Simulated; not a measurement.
# Phonon branches of Al₂O₃

Corundum (Al₂O₃) in the trigonal space group R3̄c, with a = 4.729 Å and c = 12.890 Å. Frequencies computed with LDA by density-functional perturbation theory on 2 × 2 × 2 wavevectors, at the computed lattice constants. The density of states beside it is slightly smoothed.

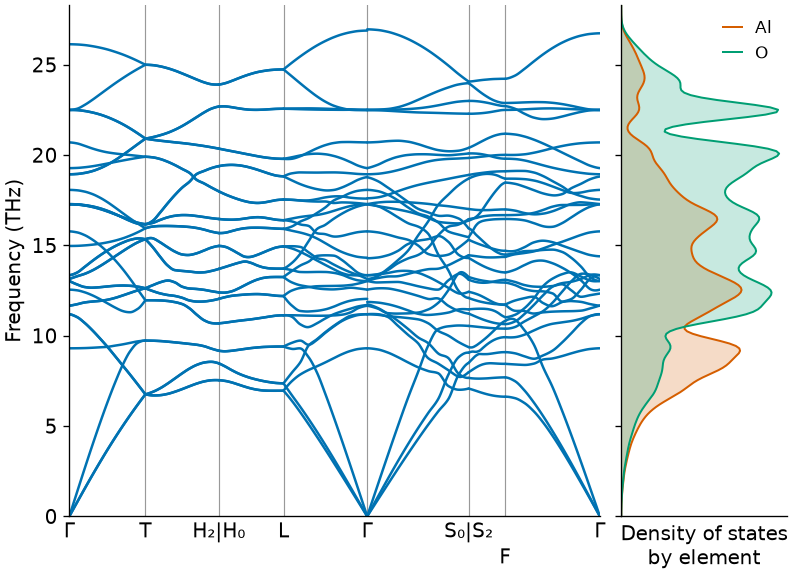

**Which of the acoustic branches coincide along a line from Γ?** Along Γ–T, for example, the two lowest branches coincide: they are the transverse acoustic pair, which reaches 6.75 THz at T.

**How many atoms does the primitive cell hold, judging by the number of branches?** Ten: there are 30 branches, three for each atom.

**What is the highest frequency on the path, in THz and in cm⁻¹?** 26.96 THz, which is 899 cm⁻¹.

Close to Γ the long-range electric field of the longitudinal optical vibrations matters: towards S₀ the highest mode starts at 26.96 THz, while without that field no zone-centre mode would lie above 22.51 THz. The splitting depends on the direction from which Γ is reached, so some branches jump there.

The run (DFPT phonons, LDA, Al2O3, 10 atoms, k-mesh 6×6×6, cutoff 420 eV, q-mesh 2×2×2) took 3.1 min on 4 threads of Arm Neoverse V1, shared host.
